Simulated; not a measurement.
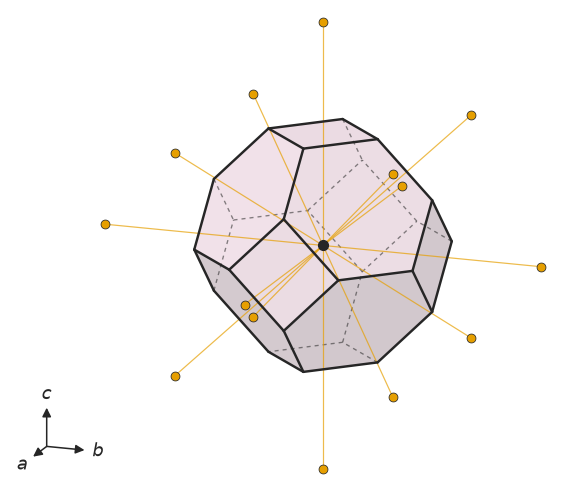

The Wigner–Seitz cell of the crystal's lattice, with lines to the lattice points that define its faces. Crystal: Ba, a calculation's input that goes back to an entry of the Crystallography Open Database (an earlier step may have relaxed or displaced it). The drawing is computed from the coordinates (standard cell, symmetry found to 0.002 Å).

a = 5.000 Å, b = 5.000 Å, c = 5.000 Å, α = 90.00°, β = 90.00°, γ = 90.00°; space group Im-3m (No. 229).

Q: Describe the polyhedron.

A: A truncated octahedron: 14 faces (6 with 4 edges, 8 with 6 edges), 36 edges, 24 vertices. Its volume is that of the primitive cell, 62.5 Å³.

Q: Which lattice vectors do the faces bisect?

A:
```
              example  length (Å)  faces  edges of each  area (Å²)
1/2 a + 1/2 b + 1/2 c        4.33      8              6        8.1
                    a        5.00      6              4        3.1
```

Timing: the PBEsol single point behind this (18 atoms in its input) took 29 s of wall time on 4 threads (processor not recorded). The program was a development build.
